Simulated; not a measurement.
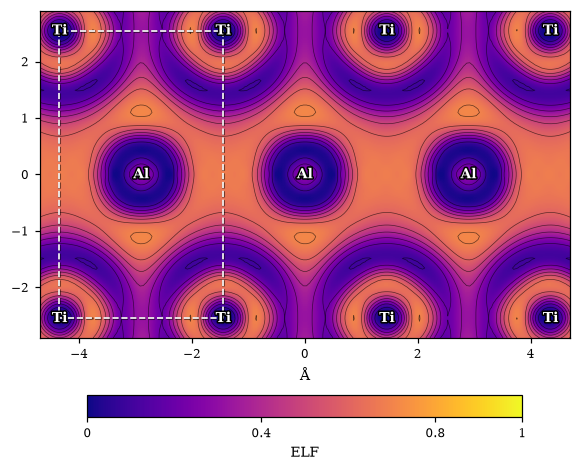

Figure. TiAl. ELF on the (011̄) plane of the conventional cell.

Space group P4/mmm; computed pressure about −11 GPa in this cell; computed without spin polarisation.

Theory: DFT PBEsol, scalar-relativistic, plane waves, PAW.

Core electrons are frozen (PAW), and the valence fields are smoothed inside the atomic spheres.

```
Ti Al
1.0
     2.89980    0.00000    0.00000
     0.00000    2.89980    0.00000
     0.00000    0.00000    4.19020
Ti Al
1 1
Direct
  0.00000 0.00000 0.00000
  0.50000 0.50000 0.50000
```

**Read the bonding off the picture.**

- The section cuts through Ti and Al sites.
- Ti–Ti (2.90 Å): the ELF is about 0.30 at the midpoint.
- Al–Al (2.90 Å): the ELF peaks at about 0.70 between the atoms.
- Ti–Al (2.93 Å): the ELF is about 0.40 at the midpoint.
- The features right at Ti lie inside the PAW spheres, where the map follows smoothed inner orbitals and isn't to be read closely.

**Does the calculation give a band gap?**

It is gapless in this calculation (a metal or semimetal).

Run time: the PBEsol single point behind this (2 atoms in its input) took 5.5 s on one thread of Intel Xeon 6975P-C (Granite Rapids), with a peak memory of 0.5 GiB. The host was shared with other jobs. The program was a development build.
